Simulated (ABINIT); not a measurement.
**AlP: electron–phonon self-energy of the band edges in ABINIT**

How far do phonons shift the band edges of AlP, and how fast does the sum over wavevectors converge?

Calculated with ABINIT 10.8.3; DFT LDA, scalar-relativistic, plane waves, PseudoDojo norm-conserving pseudopotentials.

### Step 1. The starting structure

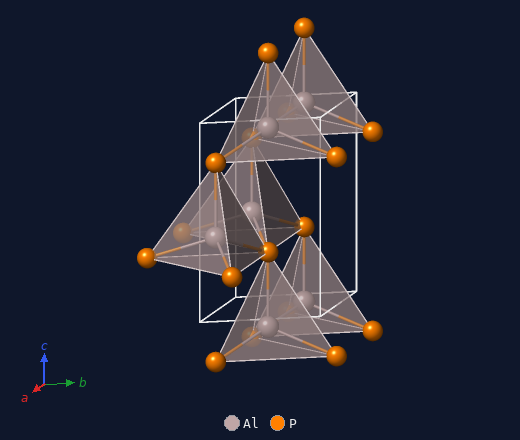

The starting structure, seen slightly off an axis (aluminium light grey, phosphorus orange). 2×1×1 cells are drawn. Some periodic images of atoms are drawn too.

### Step 2. Relaxation

Band edges move by tens of meV for each per cent of volume, so cell and ions are relaxed before anything is read from the bands.

Contents of relax.abi:

```
# relaxation
ionmov 2
optcell 2
ecutsm 0.5
dilatmx 1.08
ntime 40
tolmxf 2.0d-06
tolvrs 1.0d-14
prtwf 0
prtden 0
chksymtnons 0

# basis, mesh and filling
ecut 24.0
ngkpt 6 6 4
nshiftk 1
shiftk 0.0 0.0 0.0
istwfk *1
occopt 1
nband 8
nstep 100
diemac 9.0
prtebands 0
prtgsr 0

# cell and atoms
acell 7.30092436 7.30092435 11.98359079
rprim 
    1.0 0.0 0.0
    -0.4999999994 0.8660254041 0.0
    0.0 0.0 1.0
ntypat 2
znucl 13 15
natom 4
typat 1 1 2 2
xred 
    0.33333333 0.66666667 6.9d-05
    0.66666667 0.33333333 0.500069
    0.33333333 0.66666667 0.374931
    0.66666667 0.33333333 0.874931
pp_dirpath "./pseudo"
pseudos "Al.upf, P.upf"
```

Command:

```
> OMP_NUM_THREADS=1 mpirun -n 4 abinit relax.abi > relax.log
```

Numbers of over 12 decimals in the logs are rounded to 6 here.

The log of the run:

```text
- input  file    -> relax.abi
- output file    -> relax.abo
- root for input  files -> relaxi
- root for output files -> relaxo

 Symmetries : space group P6_3 m c (#186); Bravais hP (primitive hexag.)
================================================================================
 Values of the parameters that define the memory need of the present run
     intxc =       0    ionmov =       2      iscf =       7    lmnmax =       6
[...]
xangst      3.2816144530E-09  2.2119103075E+00  3.1890925163E-04
[...]
xcart      6.2013525670E-09  4.1799046962E+00  6.0265114460E-04
[...]
xred      3.3333333333E-01  6.6666666667E-01  5.0723406132E-05
[...]
3.3333333333E-01  6.6666666667E-01  3.7494927659E-01
                       6.6666666667E-01  3.3333333333E-01  8.7494927659E-01
            znucl       13.00000   15.00000

================================================================================
[key lines of the parts left out:]
pressure_GPa:   1.9882E-04
Total energy (etotal) [Ha]= -1.87236099720284E+01
```

It took 89 s on 4 MPI ranks of AMD EPYC 7571, shared host; peak memory 0.09 GiB.

Step by step:

```csv
step,energy less that of the first step (eV),largest force (eV/Å),volume (Å³)
1,0.0000,0.0046,81.97
2,-0.0064,0.0029,81.43
3,-0.0141,0.0015,79.87
4,-0.0141,0.0010,79.92
5,-0.0141,0.0007,79.92
6,-0.0141,0.0000,79.92
```

```csv
"conventional cell, symmetrised",before,after,change
a (Å),3.863,3.831,-0.8 %
b (Å),3.863,3.831,-0.8 %
c (Å),6.341,6.287,-0.9 %
volume (Å³/atom),20.49,19.98,-2.5 %
```

Final coordinates:

```xyz
4
Lattice="3.8311 0.0000 0.0000 -1.9156 3.3179 0.0000 0.0000 0.0000 6.2872" Properties=species:S:1:pos:R:3 pbc="T T T"
Al    0.0000    2.2119    0.0003
Al    1.9156    1.1060    3.1439
P     0.0000    2.2119    2.3574
P     1.9156    1.1060    5.5010
```

This step gave:

```yaml
free_energy: -509.4954 eV
volume_per_atom: 19.98 Å³
pressure: 1.99e-4 GPa
```

The relaxation ends with a largest force of 1.6e-5 eV/Å.

### Step 3. Ground state

The ground state, with its potential written out for the Sternheimer part of the self-energy.

Contents of gs.abi:

```
# ground state
tolvrs 1.0d-16
prtden 1
prtwf 1

# basis, mesh and filling
ecut 24.0
ngkpt 6 6 4
nshiftk 1
shiftk 0.0 0.0 0.0
istwfk *1
occopt 1
nband 8
nstep 100
diemac 9.0
prtebands 0
prtgsr 0

# cell and atoms
acell 7.239807308 7.239807308 11.88112531
rprim 
    1.0 0.0 0.0
    -0.4999999994 0.8660254042 0.0
    0.0 0.0 1.0
ntypat 2
znucl 13 15
natom 4
typat 1 1 2 2
xred 
    0.3333333333 0.6666666667 5.07234e-05
    0.6666666667 0.3333333333 0.5000507234
    0.3333333333 0.6666666667 0.3749492766
    0.6666666667 0.3333333333 0.8749492766
pp_dirpath "./pseudo"
pseudos "Al.upf, P.upf"

prtpot 1
```

Command:

```
> OMP_NUM_THREADS=1 mpirun -n 4 abinit gs.abi > gs.log
```

The log of the run:

```text
- input  file    -> gs.abi
- output file    -> gs.abo
- root for input  files -> gsi
- root for output files -> gso

 Symmetries : space group P6_3 m c (#186); Bravais hP (primitive hexag.)
================================================================================
 Values of the parameters that define the memory need of the present run
     intxc =       0    ionmov =       0      iscf =       7    lmnmax =       6
     lnmax =       6     mgfft =      54  mpssoang =       3    mqgrid =    3001
[...]
xangst      1.5324567277E-09  2.2119103096E+00  3.1890921297E-04
[...]
xcart      2.8959235151E-09  4.1799047002E+00  6.0265107155E-04
[...]
xred      3.3333333333E-01  6.6666666667E-01  5.0723400000E-05
[...]
3.3333333333E-01  6.6666666667E-01  3.7494927660E-01
                       6.6666666667E-01  3.3333333333E-01  8.7494927660E-01
            znucl       13.00000   15.00000

================================================================================
[key lines of the parts left out:]
pressure_GPa:  -6.3089E-03
```

Wall time 15 s (4 MPI ranks); peak memory 0.08 GiB; 58 s of CPU time.

This step gave:

```yaml
pressure: -0.006309 GPa
```

The run ends at a pressure of -0.01 GPa.

### Step 4. Phonons and first-order potentials

Phonons and first-order potentials on the 3×3×2 mesh, with the field response for the long-range dipole terms.

Contents of dfpt.abi:

```
ndtset 7

# common to the responses
getwfk_filepath "gso_WFK"
nqpt 1
kptopt 3
rfphon 1
rfatpol 1 4
rfdir 1 1 1
tolvrs 1.0d-08
prtpot 1
prtwf 0
prepgkk 0

# d/dk
qpt1 0.0 0.0 0.0
kptopt1 2
rfphon1 0
rfelfd1 2
iscf1 -3
tolvrs1 0.0
tolwfr1 1.0d-18
prtwf1 1
prtpot1 0

# zone centre: displacements and field
qpt2 0.0 0.0 0.0
kptopt2 2
rfelfd2 3
getddk2 1

# the other wavevectors
qpt3 0.3333333333 0.0 0.0
qpt4 0.3333333333 0.3333333333 0.0
qpt5 0.0 0.0 0.5
qpt6 0.3333333333 0.0 0.5
qpt7 0.3333333333 0.3333333333 0.5
getwfq_filepath3 "gso_WFK"
getwfq_filepath4 "gso_WFK"
getwfq_filepath5 "gso_WFK"
getwfq_filepath6 "gso_WFK"
getwfq_filepath7 "gso_WFK"

# basis, mesh and filling
ecut 24.0
ngkpt 6 6 4
nshiftk 1
shiftk 0.0 0.0 0.0
istwfk *1
occopt 1
nband 8
nstep 100
diemac 9.0
prtebands 0
prtgsr 0

# cell and atoms
acell 7.239807308 7.239807308 11.88112531
rprim 
    1.0 0.0 0.0
    -0.4999999994 0.8660254042 0.0
    0.0 0.0 1.0
ntypat 2
znucl 13 15
natom 4
typat 1 1 2 2
xred 
    0.3333333333 0.6666666667 5.07234e-05
    0.6666666667 0.3333333333 0.5000507234
    0.3333333333 0.6666666667 0.3749492766
    0.6666666667 0.3333333333 0.8749492766
pp_dirpath "./pseudo"
pseudos "Al.upf, P.upf"
```

Command:

```
> OMP_NUM_THREADS=1 mpirun -n 4 abinit dfpt.abi > dfpt.log
```

The log of the run:

```text
- input  file    -> dfpt.abi
- output file    -> dfpt.abo
- root for input  files -> dfpti
- root for output files -> dfpto

 DATASET    1 : space group P6_3 m c (#186); Bravais hP (primitive hexag.)
================================================================================
 Values of the parameters that define the memory need for DATASET  1 (RF).
     intxc =       0      iscf =      -3    lmnmax =       6     lnmax =       6
     mgfft =      54  mpssoang =       3    mqgrid =    3001     natom =       4
[...]
[...]
                       outvars : Printing only first  50 k-points.
           xangst      1.5324567277E-09  2.2119103096E+00  3.1890921297E-04
[...]
xcart      2.8959235151E-09  4.1799047002E+00  6.0265107155E-04
[...]
xred      3.3333333333E-01  6.6666666667E-01  5.0723400000E-05
[...]
3.3333333333E-01  6.6666666667E-01  3.7494927660E-01
                       6.6666666667E-01  3.3333333333E-01  8.7494927660E-01
            znucl       13.00000   15.00000

================================================================================
```

Elapsed: 23 min, on 4 MPI ranks; peak memory 0.14 GiB.

ε∞:

```
9.07 0.00 0.00
0.00 9.07 0.00
0.00 0.00 8.56
```

The principal values of the ε∞ are 8.56, 9.07 and 9.07.

### Step 5. Bands for the sum, k-mesh 3×3×2

The sum over wavevectors needs wavefunctions at k + q, with a few empty bands.

Contents of nscf3_18.abi:

```
# bands on the mesh of the sum
iscf -2
getden_filepath "gso_DEN"
tolwfr 1.0d-16
nbdbuf 4
prtwf 1

# basis, mesh and filling
ecut 24.0
ngkpt 3 3 2
nshiftk 1
shiftk 0.0 0.0 0.0
istwfk *1
occopt 1
nband 22
nstep 100
diemac 9.0
prtebands 0
prtgsr 0

# cell and atoms
acell 7.239807308 7.239807308 11.88112531
rprim 
    1.0 0.0 0.0
    -0.4999999994 0.8660254042 0.0
    0.0 0.0 1.0
ntypat 2
znucl 13 15
natom 4
typat 1 1 2 2
xred 
    0.3333333333 0.6666666667 5.07234e-05
    0.6666666667 0.3333333333 0.5000507234
    0.3333333333 0.6666666667 0.3749492766
    0.6666666667 0.3333333333 0.8749492766
pp_dirpath "./pseudo"
pseudos "Al.upf, P.upf"
```

Command:

```
> OMP_NUM_THREADS=1 mpirun -n 4 abinit nscf3_18.abi > nscf3_18.log
```

The log of the run:

```text
- input  file    -> nscf3_18.abi
- output file    -> nscf3_18.abo
- root for input  files -> nscf3_18i
- root for output files -> nscf3_18o

 Symmetries : space group P6_3 m c (#186); Bravais hP (primitive hexag.)
================================================================================
 Values of the parameters that define the memory need of the present run
     intxc =       0    ionmov =       0      iscf =      -2    lmnmax =       6
     lnmax =       6     mgfft =      54  mpssoang =       3    mqgrid =    3001
[...]
typat      1  1  2  2
              wtk        0.05556    0.33333    0.11111    0.05556    0.33333    0.11111
           xangst      1.5324567277E-09  2.2119103096E+00  3.1890921297E-04
[...]
xcart      2.8959235151E-09  4.1799047002E+00  6.0265107155E-04
[...]
xred      3.3333333333E-01  6.6666666667E-01  5.0723400000E-05
[...]
3.3333333333E-01  6.6666666667E-01  3.7494927660E-01
                       6.6666666667E-01  3.3333333333E-01  8.7494927660E-01
            znucl       13.00000   15.00000

================================================================================
```

It took 13 s on 4 MPI ranks; peak memory 0.07 GiB.

This step gave:

* gap on the mesh of this run: 2.039 eV

### Step 6. The electron–phonon self-energy, k-mesh 3×3×2, fine mesh 3×3×2

The Fan–Migdal and Debye–Waller terms at the band edges. High empty bands enter by the Sternheimer equation, and the divergence of polar coupling at the zone centre is integrated analytically.

Contents of eph_q3.abi:

```
# electron-phonon self-energy
optdriver 7
eph_task 4
getddb_filepath "merged_DDB"
getdvdb_filepath "merged_DVDB"
getwfk_filepath "nscf3_18o_WFK"
getpot_filepath "gso_POT"
ddb_ngqpt 3 3 2
eph_ngqpt_fine 3 3 2
eph_stern 1
eph_intmeth 1
zcut 0.01 eV
tmesh 0.0 100.0 9
gw_qprange 0
symsigma 1
eph_frohl_ntheta 12
nfreqsp 241
freqspmax 2.4 eV
prtphdos 0
mixprec 1
boxcutmin 1.1
tolwfr 1.0d-14

# basis, mesh and filling
ecut 24.0
ngkpt 3 3 2
nshiftk 1
shiftk 0.0 0.0 0.0
istwfk *1
occopt 1
nband 18
nstep 100
diemac 9.0
prtebands 0
prtgsr 0

# cell and atoms
acell 7.239807308 7.239807308 11.88112531
rprim 
    1.0 0.0 0.0
    -0.4999999994 0.8660254042 0.0
    0.0 0.0 1.0
ntypat 2
znucl 13 15
natom 4
typat 1 1 2 2
xred 
    0.3333333333 0.6666666667 5.07234e-05
    0.6666666667 0.3333333333 0.5000507234
    0.3333333333 0.6666666667 0.3749492766
    0.6666666667 0.3333333333 0.8749492766
pp_dirpath "./pseudo"
pseudos "Al.upf, P.upf"
```

Contents of mrgddb.in:

```
merged_DDB
merged
6
dfpto_DS2_DDB
dfpto_DS3_DDB
dfpto_DS4_DDB
dfpto_DS5_DDB
dfpto_DS6_DDB
dfpto_DS7_DDB
```

Contents of mrgdv.in:

```
merged_DVDB
merged
28
dfpto_DS2_POT1
dfpto_DS2_POT3
dfpto_DS2_POT7
dfpto_DS2_POT9
dfpto_DS3_POT1
dfpto_DS3_POT2
dfpto_DS3_POT3
dfpto_DS3_POT7
dfpto_DS3_POT8
dfpto_DS3_POT9
dfpto_DS4_POT1
dfpto_DS4_POT3
dfpto_DS4_POT7
dfpto_DS4_POT9
dfpto_DS5_POT1
dfpto_DS5_POT3
dfpto_DS5_POT7
dfpto_DS5_POT9
dfpto_DS6_POT1
dfpto_DS6_POT2
dfpto_DS6_POT3
dfpto_DS6_POT7
dfpto_DS6_POT8
dfpto_DS6_POT9
dfpto_DS7_POT1
dfpto_DS7_POT3
dfpto_DS7_POT7
dfpto_DS7_POT9
```

Command:

```
> OMP_NUM_THREADS=1 mpirun -n 4 abinit eph_q3.abi > eph_q3.log
```

The log of the run:

```text
- input  file    -> eph_q3.abi
- output file    -> eph_q3.abo
- root for input  files -> eph_q3i
- root for output files -> eph_q3o

 Symmetries : space group P6_3 m c (#186); Bravais hP (primitive hexag.)
================================================================================
 Values of the parameters that define the memory need of the present run
     intxc =       0    ionmov =       0      iscf =       7    lmnmax =       6
     lnmax =       6     mgfft =      30  mpssoang =       3    mqgrid =    3001
[...]
typat      1  1  2  2
           xangst      1.5324567277E-09  2.2119103096E+00  3.1890921297E-04
[...]
xcart      2.8959235151E-09  4.1799047002E+00  6.0265107155E-04
[...]
xred      3.3333333333E-01  6.6666666667E-01  5.0723400000E-05
[...]
3.3333333333E-01  6.6666666667E-01  3.7494927660E-01
                       6.6666666667E-01  3.3333333333E-01  8.7494927660E-01
             zcut      3.67493222E-04 Hartree
            znucl       13.00000   15.00000

================================================================================
```

Wall time 16 s (4 MPI ranks); peak memory 0.09 GiB.

Bands 1 to 8 are filled; E_QP and Z are left blank where the level sits near a pole and the linearised equation fails. Self energy, by row:

```csv
T (K),k1,k2,k3,band,E_KS (eV),E_QP (eV),E_QP - E_KS (eV),Re Sigma(E_KS) (eV),Im Sigma(E_KS) (eV),Z,Fan-Migdal (eV),Debye-Waller (eV)
0,0,0,0,7,4.352,4.4,0.049,0.068,-0.001,0.72,-0.129,0.196
0,0,0,0,8,4.352,4.4,0.049,0.068,-0.001,0.72,-0.129,0.196
0,0,0,0,9,6.689,6.639,-0.05,-0.059,-0.002,0.846,-0.216,0.157
300,0,0,0,7,4.352,4.402,0.051,0.096,-0.001,0.53,-0.443,0.539
300,0,0,0,8,4.352,4.402,0.051,0.096,-0.001,0.53,-0.443,0.539
300,0,0,0,9,6.689,6.622,-0.067,-0.088,-0.003,0.762,-0.488,0.4
600,0,0,0,7,4.352,-,-,0.145,-0.002,-,-0.883,1.027
600,0,0,0,8,4.352,-,-,0.145,-0.002,-,-0.883,1.027
600,0,0,0,9,6.689,6.602,-0.087,-0.136,-0.005,0.639,-0.894,0.758
0,0.3333,0.3333,0,8,1.821,1.848,0.027,0.031,-0.001,0.847,-0.09,0.121
0,0.3333,0.3333,0,9,6.39,6.329,-0.062,-0.095,-0.005,0.652,-0.149,0.055
300,0.3333,0.3333,0,8,1.821,1.852,0.03,0.039,-0.002,0.783,-0.293,0.332
300,0.3333,0.3333,0,9,6.39,-,-,-0.132,-0.01,-,-0.28,0.148
600,0.3333,0.3333,0,8,1.821,1.851,0.03,0.045,-0.003,0.675,-0.587,0.632
600,0.3333,0.3333,0,9,6.39,-,-,-0.208,-0.022,-,-0.49,0.282
```

Non-adiabatic Allen-Heine-Cardona theory, fixed cell. Shift of the fundamental gap, on the mass shell against temperature:

```csv
temperature (K),"shift of the fundamental gap, on the mass shell (meV)"
0,-163
100,-169
200,-193
300,-228
400,-267
500,-310
600,-353
700,-397
800,-441
```

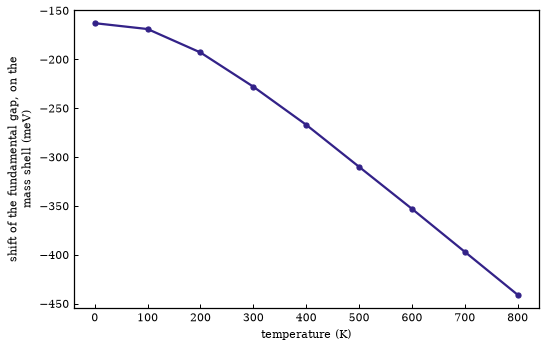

Shift of the fundamental gap, on the mass shell against temperature.

### Step 7. The electron–phonon self-energy, k-mesh 6×6×4, fine mesh 6×6×4

A denser mesh for the sum, with the potentials interpolated from the coarse one.

eph_q6.abi, as its differences from eph_q3.abi of step 6:

```diff
@@ -5,6 +5,6 @@
 getdvdb_filepath "merged_DVDB"
-getwfk_filepath "nscf3_18o_WFK"
+getwfk_filepath "nscf6_18o_WFK"
 getpot_filepath "gso_POT"
 ddb_ngqpt 3 3 2
-eph_ngqpt_fine 3 3 2
+eph_ngqpt_fine 6 6 4
 eph_stern 1
@@ -25,3 +25,3 @@
 ecut 24.0
-ngkpt 3 3 2
+ngkpt 6 6 4
 nshiftk 1
```

Command:

```
> OMP_NUM_THREADS=1 mpirun -n 4 abinit eph_q6.abi > eph_q6.log
```

The log of the run:

```text
- input  file    -> eph_q6.abi
- output file    -> eph_q6.abo
- root for input  files -> eph_q6i
- root for output files -> eph_q6o

 Symmetries : space group P6_3 m c (#186); Bravais hP (primitive hexag.)
================================================================================
 Values of the parameters that define the memory need of the present run
     intxc =       0    ionmov =       0      iscf =       7    lmnmax =       6
     lnmax =       6     mgfft =      30  mpssoang =       3    mqgrid =    3001
[...]
typat      1  1  2  2
           xangst      1.5324567277E-09  2.2119103096E+00  3.1890921297E-04
[...]
xcart      2.8959235151E-09  4.1799047002E+00  6.0265107155E-04
[...]
xred      3.3333333333E-01  6.6666666667E-01  5.0723400000E-05
[...]
3.3333333333E-01  6.6666666667E-01  3.7494927660E-01
                       6.6666666667E-01  3.3333333333E-01  8.7494927660E-01
             zcut      3.67493222E-04 Hartree
            znucl       13.00000   15.00000

================================================================================
```

It took 39 s on 4 MPI ranks; peak memory 0.11 GiB; 2.6 min of CPU time.

Bands 1 to 8 are filled; E_QP and Z are left blank where the level sits near a pole and the linearised equation fails. Self energy, by row:

```csv
T (K),k1,k2,k3,band,E_KS (eV),E_QP (eV),E_QP - E_KS (eV),Re Sigma(E_KS) (eV),Im Sigma(E_KS) (eV),Z,Fan-Migdal (eV),Debye-Waller (eV)
0,0,0,0,7,4.352,4.402,0.05,0.055,-0.001,0.906,-0.148,0.203
0,0,0,0,8,4.352,4.402,0.05,0.055,-0.001,0.906,-0.148,0.203
0,0,0,0,9,6.689,6.644,-0.045,-0.051,-0.001,0.881,-0.215,0.164
300,0,0,0,7,4.352,4.433,0.081,0.1,-0.001,0.811,-0.484,0.585
300,0,0,0,8,4.352,4.433,0.081,0.1,-0.001,0.811,-0.484,0.585
300,0,0,0,9,6.689,6.616,-0.073,-0.094,-0.003,0.777,-0.54,0.445
600,0,0,0,7,4.352,4.47,0.119,0.171,-0.003,0.693,-0.947,1.118
600,0,0,0,8,4.352,4.47,0.119,0.171,-0.003,0.693,-0.947,1.118
600,0,0,0,9,6.689,6.583,-0.106,-0.162,-0.005,0.654,-1.01,0.848
0,0.5,0,0,8,3.476,-,-,0.097,-0.034,-,-0.08,0.176
0,0.5,0,0,9,6.136,6.091,-0.045,-0.049,-0.001,0.915,-0.14,0.091
300,0.5,0,0,8,3.476,-,-,0.152,-0.072,-,-0.355,0.507
300,0.5,0,0,9,6.136,6.071,-0.065,-0.076,-0.002,0.844,-0.327,0.25
600,0.5,0,0,8,3.476,-,-,0.238,-0.14,-,-0.731,0.969
600,0.5,0,0,9,6.136,6.044,-0.092,-0.123,-0.003,0.745,-0.601,0.477
```

Non-adiabatic Allen-Heine-Cardona theory, fixed cell. Table of shift of the fundamental gap, on the mass shell by temperature:

```csv
temperature (K),"shift of the fundamental gap, on the mass shell (meV)"
0,-104
100,-115
200,-142
300,-176
400,-215
500,-254
600,-294
700,-336
800,-377
```

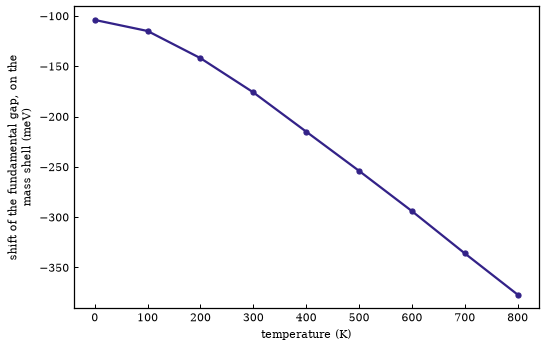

Shift of the fundamental gap, on the mass shell against temperature.

On the mass shell the zero-point shift moves by +59 meV from the mesh before. The band edge has moved to another point of the mesh, so part of the change comes from another state.

[end of part 1 of 3]

[Launcher and loader lines and one remark on files are left out of these logs.]

[Logs are printed without paths, hosts, clocks, repeated set-up lines and the standing remarks that a program may print on its own settings, such as how far it seeks lower states.]

[Hosts, paths, dates, database ids (printed as entryN), source tags and the programs' standing remarks are cut or masked in the printed files.]
